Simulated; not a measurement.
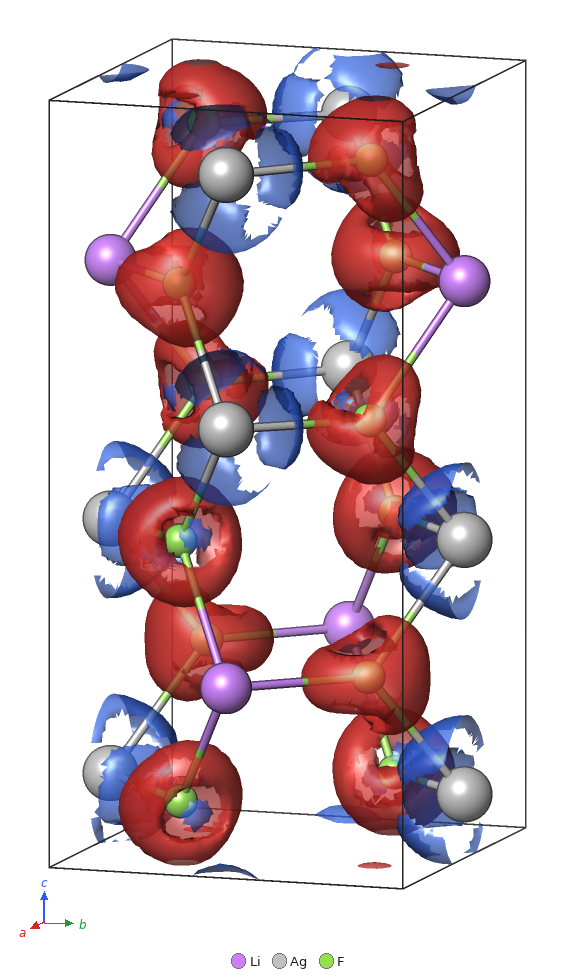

Figure. LiAg2F6. Deformation density (self-consistent density less superposed neutral spherical atoms): red surfaces at +0.06 and blue ones at −0.06 e/Å³, in the conventional cell seen slightly off an axis (the regions close to the nuclei are left out). Cores are masked to 0.8 Å (Li), 0.9 Å (Ag) and 0.6 Å (F).

Space group P-42_1m; not relaxed (largest force 0.6 eV/Å); the calculation finds a residual pressure of about −9 GPa at this fixed cell. It comes out metallic at this level (no spin, no Hubbard term), which in such compounds can be an artefact. The cell comes from a database of computed structures, not from a measurement.

These are results of an electronic-structure code, DFT LDA, scalar-relativistic, plane waves, PAW, not measurements.

In a PAW calculation such maps are meaningful between the atoms, not at the nuclei.

Input

```
crystal:
  lattice:
    - [4.919885, 0.0, 0.0]
    - [0.0, 4.919885, 0.0]
    - [0.0, 0.0, 10.232381]
  atoms:
    - { symbol: Li, position: [0.5, 0.0, 0.752204] }
    - { symbol: Li, position: [0.0, 0.5, 0.247796] }
    - { symbol: Ag, position: [0.5, 0.0, 0.414986] }
    - { symbol: Ag, position: [0.5, 0.0, 0.083337] }
    - { symbol: Ag, position: [0.0, 0.5, 0.585014] }
    - { symbol: Ag, position: [0.0, 0.5, 0.916663] }
    - { symbol: F, position: [0.695796, 0.804204, 0.920565] }
    - { symbol: F, position: [0.698383, 0.801617, 0.581436] }
    - { symbol: F, position: [0.701234, 0.798766, 0.247127] }
    - { symbol: F, position: [0.798766, 0.298766, 0.752873] }
    - { symbol: F, position: [0.801617, 0.301617, 0.418564] }
    - { symbol: F, position: [0.804204, 0.304204, 0.079435] }
    - { symbol: F, position: [0.195796, 0.695796, 0.079435] }
    - { symbol: F, position: [0.198383, 0.698383, 0.418564] }
    - { symbol: F, position: [0.201234, 0.701234, 0.752873] }
    - { symbol: F, position: [0.298766, 0.201234, 0.247127] }
    - { symbol: F, position: [0.301617, 0.198383, 0.581436] }
    - { symbol: F, position: [0.304204, 0.195796, 0.920565] }
basis:
  ecutwfc: 500
  fft_grid_basis: typed
kpoints:
  mp_grid: { grid: [6, 6, 4] }
hamiltonian:
  xc: lda
  pseudopotentials: { kind: paw }
scf:
  occupations: { method: gaussian, width: 0.05 }
output:
  forces: true
  stress: true
  eigenvalues: true
  bader: true
  write_density: true
  volumetric_format: npy
  elf: true
```

Command:

```sh
dft run input.yaml --threads 4 --pin off --max-ram 8192MiB --backend cpu --events-out ev --progress --plain --runs-dir out
```

The picture shows the conventional cell (a = 4.92 Å, b = 4.92 Å, c = 10.23 Å, α = 90.00°, β = 90.00°, γ = 90.00°).

What does the deformation density say about the bonding?

Answer. F–Li (2.08 Å): Δρ is +0.04 e/Å³ at the midpoint (close to a masked core, so read it with care). Ag–F (2.10 Å): Δρ is −0.02 e/Å³ at the midpoint (close to a masked core, so read it with care). Ag–Li (3.39 Å): Δρ is −0.012 e/Å³ at the midpoint. Ag–Ag (3.39 Å): Δρ is −0.007 e/Å³ at the midpoint. Over the whole cell, outside the masked cores, the largest gain lies at the edge of the masked core of F, and the largest loss lies at the edge of the masked core of Ag. In all about 0.20 e an atom is rearranged against the free atoms. Bader charges: Li +0.92, Ag +1.32 and F −0.59 e.

The run took 100 s on 4 threads of Arm Neoverse N1, on a shared host, peak memory 1.2 GiB.
